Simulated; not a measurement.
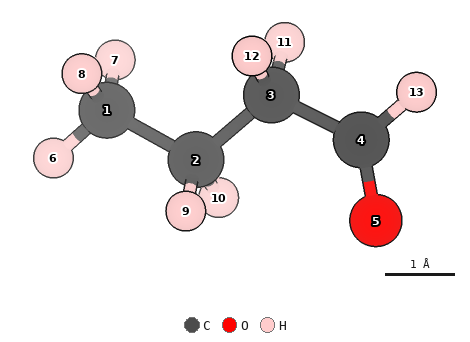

**Figure 1.** The input geometry (ball-and-stick view, seen at a tilt; atoms are numbered from 1 in the order of the input). Bond lengths as drawn: C–C 1.50 to 1.52 Å, C–H 1.09 to 1.11 Å and C–O 1.20 Å.

**Run report: C₄H₈O, single-point calculation**

System: C₄H₈O, SMILES CCCC=O.
Method: UKS rPW86-PBE/def2-SVPD.

The geometry comes from this level: PBE0-D4/def2-TZVP.

The input
```yaml
crystal:
  periodic: [false, false, false]
  atoms:
    - {symbol: C, position_ang: [0.338877, 0.943079, 1.491058]}
    - {symbol: C, position_ang: [0.504612, 0.463925, 0.059825]}
    - {symbol: C, position_ang: [-0.513643, -0.591752, -0.318982]}
    - {symbol: C, position_ang: [-0.397563, -1.105823, -1.720807]}
    - {symbol: O, position_ang: [0.420932, -0.743345, -2.520725]}
    - {symbol: H, position_ang: [1.081717, 1.702736, 1.742883]}
    - {symbol: H, position_ang: [0.453198, 0.119785, 2.202052]}
    - {symbol: H, position_ang: [-0.650285, 1.381232, 1.652168]}
    - {symbol: H, position_ang: [0.419945, 1.304826, -0.634115]}
    - {symbol: H, position_ang: [1.509169, 0.059027, -0.090923]}
    - {symbol: H, position_ang: [-0.456944, -1.464748, 0.347097]}
    - {symbol: H, position_ang: [-1.542317, -0.222739, -0.198084]}
    - {symbol: H, position_ang: [-1.147299, -1.880802, -1.996646]}
basis:
  gaussian: {orbitals: def2-SVPD}
magnetization: {spin_polarized: true, initial_magnetization: 0}
hamiltonian: {xc: {name: rPW86-PBE}}
accuracy: high
```

Machine: 4 threads of Arm Neoverse V2, 23 GiB of memory available, shared host.

Launch command:
```bash
dft run in.yaml --threads 4 --pin off --events-out ev --progress --plain --max-ram 10444MiB
```

Output
```
Functional definition: rPW86-PBE
  name "rPW86-PBE"
  cite "Murray, Lee & Langreth, J. Chem. Theory Comput. 5, 2754 (2009) doi:10.1021/ct900365q"
  cite "Perdew, Burke & Ernzerhof, Phys. Rev. Lett. 77, 3865 (1996) doi:10.1103/PhysRevLett.77.3865"
  parent pbe
  exchange = rpw86_x
  correlation = pbe_c
3387 factors; integrals over basis functions are off by at most 3.3e-9 eV
mean field evaluation 1: about -6320.9040 eV, gradient 5.4e1 eV
mean field evaluation 2: about -6280.8802 eV, gradient 1.1e2 eV
mean field evaluation 4: about -6334.4208 eV, gradient 9.7e0 eV
mean field evaluation 8: about -6334.7878 eV, gradient 1.7e-1 eV
mean field evaluation 16: about -6334.7879 eV, gradient 8.3e-6 eV
mean field -6334.78794635 eV, -232.7991631549 hartree, gradient 7.3e-8 eV, S^2 0.000000; 0 other end points of the search recorded, 0 dependent functions left out
reference -6334.78796207 eV, -232.7991637327 hartree; 20, 20 occupied and 147, 147 virtual orbitals, 3387 factors
Total energy: -6334.78796207 eV, -232.7991637327 hartree
```

Key numbers

| quantity | value |
| --- | --- |
| outcome | converged |
| total energy | −6334.7880 eV |
| SCF solution under orbital rotations | stable |
| wall time | 18 s (CPU time 67 s) |
| peak memory | 1.1 GiB |
